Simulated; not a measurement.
## AlNi3: single-point calculation

The run: single-point calculation of AlNi3 (4 atoms in the cell). Method and program: DFT, PBEsol, plane waves, PAW, no spin polarisation.

The structure derives from a Materials Project entry. Figures and captions count atoms from 1; the log counts them from 0 in places.

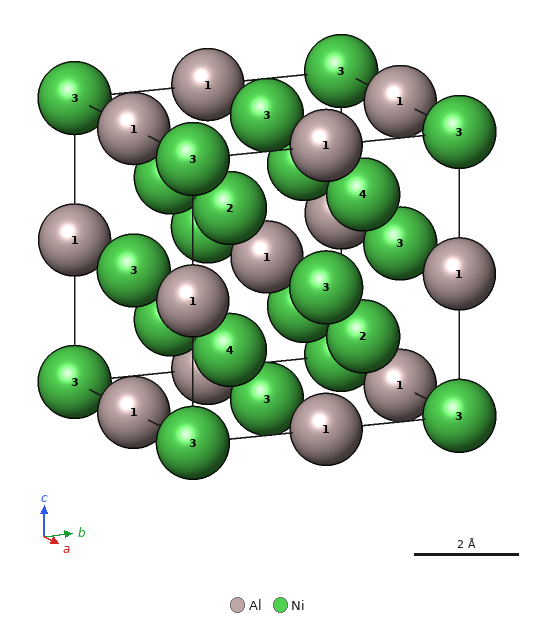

The input geometry (spheres-only view of the cell 4 times as large as that of the calculation, set on its symmetry axes, seen slightly off an axis; atoms are numbered from 1 in the order of the input).

Input
```yaml
crystal:
  lattice:
    - [0.0, 2.8296320322, 2.8296320322]
    - [2.8296320322, 0.0, 2.8296320322]
    - [2.8296320322, 2.8296320322, 0.0]
  atoms:
    - { symbol: Al, position: [0.5, 0.5, 0.5] }
    - { symbol: Ni, position: [0.25, 0.25, 0.25] }
    - { symbol: Ni, position: [0.0, 0.0, 0.0] }
    - { symbol: Ni, position: [0.75, 0.75, 0.75] }
basis:
  ecutwfc: 500
kpoints:
  mp_grid: { grid: [14, 14, 14] }
hamiltonian:
  xc: pbesol
scf:
  occupations: { method: gaussian, width: 0.025 }
output:
  forces: true
  eigenvalues: true
  stress: true
```

Launch command:
```bash
dft run input.yaml --threads 1 --pin off --max-ram 2560MiB --backend cpu --events-out ev --progress --plain --runs-dir out
```

The program's output
```
Engine: dft, x86_64-unknown-linux-gnu
Pseudopotentials: kind: paw
Pseudopotential: Al, paw, valence charge 3, recommended cutoff 420 eV (normal), Al.paw
Pseudopotential: Ni, paw, valence charge 18, recommended cutoff 420 eV (normal), Ni.paw
Functional definition: PBEsol
  exchange = pbesol_x
  correlation = pbesol_c
Crystal: 4 atoms, lattice volume = 45.313 Å³
Basis set: ecut = 500 eV, 1139 PW (Γ), exchange–correlation on 60×60×60 points (8 copies of the dense FFT grid, shifted against one another)
Bands: 35, of which v1, the nominal top of the filled ones, is band 29 counted from 1 (28 counted from 0)
Symmetry: 48 space group operations
Space group: Fm-3m (ITA 225), of the structure as read, at distance tolerance 3.6e-5 Å
k-points: 104 of 2744
Non-local potential: Al, projectors of the file, l = 0: 2, l = 1: 2, l = 2: 1
Non-local potential: Ni, projectors of the file, l = 0: 3, l = 1: 2, l = 2: 3, l = 3: 1
PAW form: soft (Blöchl's): semilocal exchange-correlation on the pseudo side does not see the compensation charge
PAW frozen core: Al, regenerated for the run's functional, and the local potential with it (the file was generated under x = pbe(κ = 0.804, μ = 0.2195149727645171), c = pbe(β = 0.06672455060314922))
PAW frozen core: Ni, regenerated for the run's functional, and the local potential with it (the file was generated under x = pbe(κ = 0.804, μ = 0.2195149727645171), c = pbe(β = 0.06672455060314922))
PAW one-centre angular grid: Al, 110 points (default); XC on 64 Gauss nodes
PAW one-centre angular grid: Ni, 590 points (default); XC on 64 Gauss nodes
Initial density: superposition of atomic densities (neutral atoms: chi_scale 0, normalization atom), corrected by the library's trained network
Initial wavefunctions: pseudopotential atomic-orbital guess
Functional: x = pbesol(κ = 0.804, μ = 0.12345679012345678), c = pbesol(β = 0.046)
SCF iter   1: F=—  HF=-17941.006820 eV  |F-HF|=—  |Δ(HF+E_count)|=         —  Δρ=2.92e-2  dr2=2.58e-1  ethr=1.77e-3  ⟨swp⟩=5.6  Hψ=13167  notcnv=0
preconditioner: auto → Kerker (q_TF=auto, 2.835 Å⁻¹)  [metal: Δε(μ)=0.002 eV  Ē_g=7.325 eV  σ=0.025 eV  W_gap=0.05  n_scr=14 (ndim 8)  ℏωp=31.7 eV  f_vac=0.000  D(μ)=2.65/eV (n_scr^D=26)]
SCF iter   2: F=—  HF=-17940.978718 eV  |F-HF|=—  |Δ(HF+E_count)|=   2.81e-2  Δρ=8.33e-3  dr2=2.79e-2  ethr=4.52e-4  ⟨swp⟩=2.2  Hψ=5603  notcnv=0  defer=165
SCF iter   3: F=—  HF=-17940.975986 eV  |F-HF|=—  |Δ(HF+E_count)|=   2.73e-3  Δρ=2.26e-3  dr2=2.66e-3  ethr=4.89e-5  ⟨swp⟩=2.0  Hψ=6620  notcnv=0  defer=166
SCF iter   4: F=—  HF=-17940.975691 eV  |F-HF|=—  |Δ(HF+E_count)|=   2.95e-4  Δρ=3.78e-4  dr2=3.52e-5  ethr=4.67e-6  ⟨swp⟩=2.1  Hψ=4779  notcnv=0  defer=166
SCF iter   5: F=—  HF=-17940.975704 eV  |F-HF|=—  |Δ(HF+E_count)|=   1.31e-5  Δρ=2.09e-4  dr2=1.02e-5  ethr=6.18e-8  ⟨swp⟩=2.1  Hψ=6423  notcnv=0  defer=166
SCF iter   6: F=—  HF=-17940.975703 eV  |F-HF|=—  |Δ(HF+E_count)|=   1.52e-6  Δρ=6.78e-5  dr2=2.25e-6  ethr=1.80e-8  ⟨swp⟩=2.2  Hψ=4401  notcnv=0  defer=166
SCF iter   7: F=-17940.975702 eV  HF=-17940.975702 eV  |F-HF|=4.96e-8  |Δ(HF+E_count)|=   1.42e-7  Δρ=1.06e-5  dr2=6.18e-8  ethr=1.75e-10  ⟨swp⟩=8.2  Hψ=18689  notcnv=0
SCF 1 converged in 7 iterations: F = -17940.975702 eV  dr2 = 6.18e-8
  greatest PAW one-centre occupation: 1.001 electrons in one spin orbital (limit 2), on the Ni atom at site 3 (counted from 0), in its partial waves of l = 1
```

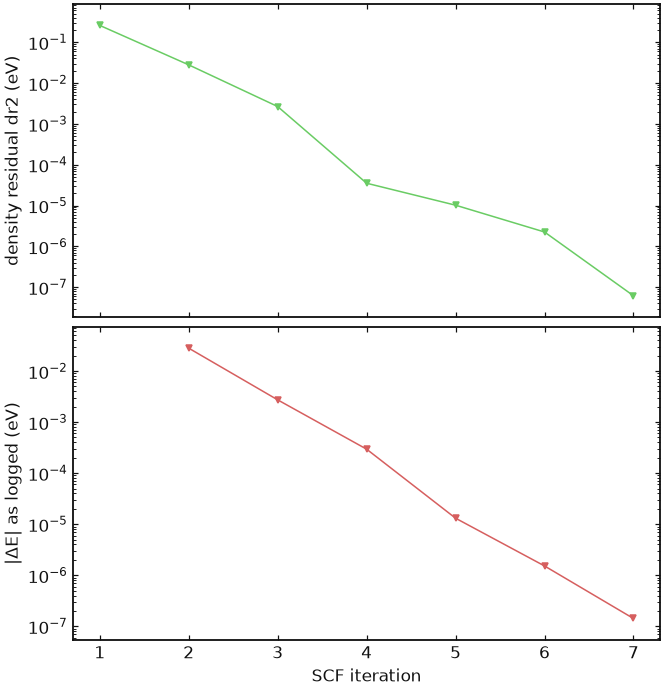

Convergence of the self-consistent field: density residual dr2 and size of the energy change against the SCF iteration. The residual falls at every step.

```
SCF converged after 7 iterations
Free energy (F): -17940.975702 eV
Harris-Foulkes:  -17940.975702 eV  (|F-HF|=4.96e-8)
Internal energy: -17940.975022 eV  (E = F + TS)
E sigma→0 (E₀):  -17940.975362 eV
Entropy (-TS):   -0.000681 eV (-0.170 meV/atom)
Fermi energy:    15.705444 eV
--- Per-component energies (eV) ---
  E_band       = -935.280758
  E_kinetic    = 878.657185
  E_local      = -11992.334168  (includes V_loc(G=0)·N_el)
  E_nonlocal   = 1926.946176
  E_hartree    = 5099.432719
  E_xc         = -294.297834
  E_vxc        = -359.043505  (∫ρ·V_xc dr)
  E_paw        = -5247.166217  (= ΣΔE_a)
  E_vpaw       = -1588.378473  (= ΣTr[D̂ρ^β])
  E_aug_tail   = 0.000677  (compensation charges beyond the density's cutoff)
  E_ewald      = -8312.824566
  E_core_change = 0.611006  (= ΣΔE_core)
  E_smearing   = -0.000681  (= −TS)
  E_closure    = -0.000000  (closes the sum)
  Σ components = -17940.975702   (vs F -17940.975702, Δ=0.00e0)
--- Forces (eV/Å), atoms counted from 1 ---
  atom   1  Al    -0.00000000     0.00000000    -0.00000000
  atom   2  Ni     0.00000000     0.00000000     0.00000000
  atom   3  Ni     0.00000000    -0.00000000    -0.00000000
  atom   4  Ni     0.00000000    -0.00000000    -0.00000000
  max |Σ_I F_I| component: 3.70e-17 eV/Å
--- Stress (GPa, compression-positive) ---
       -6.235868      -0.000000      -0.000000
       -0.000000      -6.235868      -0.000000
       -0.000000       0.000000      -6.235868
  P = ⅓ Tr σ = -6.2359 GPa (-62.359 kbar)
--- Band table (eV; the first three rows and the last of 104) ---
  k-point 0: bands = ["-86.9646", "-86.9572", "-86.7354", "-47.5258", "-47.5258", "-47.5258", "-47.5148", "-47.5148", "-47.5148", "-47.2760", "-47.2760", "-47.2760", "5.6488", "12.2289", "12.2289", "12.3297", "12.3297", "12.3297", "13.3970", "13.3970", "13.3970", "14.8330", "14.8330", "14.8330", "15.1685", "15.1685", "15.2154", "15.2154", "21.0267", "21.0267", "21.0267", "21.4638", "21.4638", "21.4638", "22.5221"]
  k-point 1: bands = ["-86.9644", "-86.9573", "-86.7354", "-47.5273", "-47.5261", "-47.5261", "-47.5147", "-47.5147", "-47.5130", "-47.2763", "-47.2758", "-47.2758", "5.7233", "12.1872", "12.1872", "12.2873", "12.4109", "12.4109", "13.3863", "13.3890", "13.3890", "14.7645", "14.7862", "14.7862", "15.1883", "15.1883", "15.2084", "15.2084", "20.0138", "20.7468", "20.7468", "21.7111", "21.7618", "21.7618", "22.9357"]
  k-point 2: bands = ["-86.9641", "-86.9575", "-86.7356", "-47.5298", "-47.5267", "-47.5267", "-47.5146", "-47.5146", "-47.5100", "-47.2770", "-47.2753", "-47.2753", "5.9453", "12.1549", "12.1549", "12.1579", "12.5565", "12.5565", "13.3262", "13.3680", "13.3680", "14.5965", "14.6703", "14.6703", "15.1843", "15.1843", "15.2296", "15.2296", "18.7371", "20.3981", "20.3981", "21.5892", "22.0058", "22.0058", "23.4021"]
  k-point 103: bands = ["-86.9602", "-86.9598", "-86.7371", "-47.5493", "-47.5304", "-47.5296", "-47.5198", "-47.4995", "-47.4989", "-47.2799", "-47.2755", "-47.2686", "9.7694", "10.6450", "11.0687", "11.5034", "13.0612", "13.2093", "13.3297", "13.3792", "13.6816", "13.7954", "14.2766", "14.3535", "15.0750", "15.0817", "15.1641", "15.2257", "15.5890", "15.6645", "15.6923", "22.3311", "22.4579", "23.9041", "23.9533"]
```

Key numbers

```json
{"quantity": "outcome", "value": "converged"}
{"quantity": "space group (tolerance 0.01 Å)", "value": "Fm-3m (225)"}
{"quantity": "electrons treated", "value": "57"}
{"quantity": "free energy", "value": "−17940.9757 eV"}
{"quantity": "Fermi energy", "value": "15.705 eV"}
{"quantity": "gap on the k-point mesh", "value": "none (metallic)"}
{"quantity": "pressure", "value": "−6.24 GPa"}
{"quantity": "largest force (length of the vector)", "value": "under 0.001 eV/Å"}
{"quantity": "hardware", "value": "1 thread of Intel Xeon @ 2.70GHz, 189 GiB of memory available, shared host"}
{"quantity": "wall time", "value": "12 s"}
{"quantity": "peak memory", "value": "0.46 GiB"}
```

Remarks

Settings chosen away from the usual ones: hamiltonian.xc set to pbesol (from r2scan); scf.occupations.width set to 0.025 (from 0.1). The run has no spin polarisation, so a magnetic state may lie lower. The cell is under a tension of 6.2 GPa at this level, so it is not at its equilibrium volume.
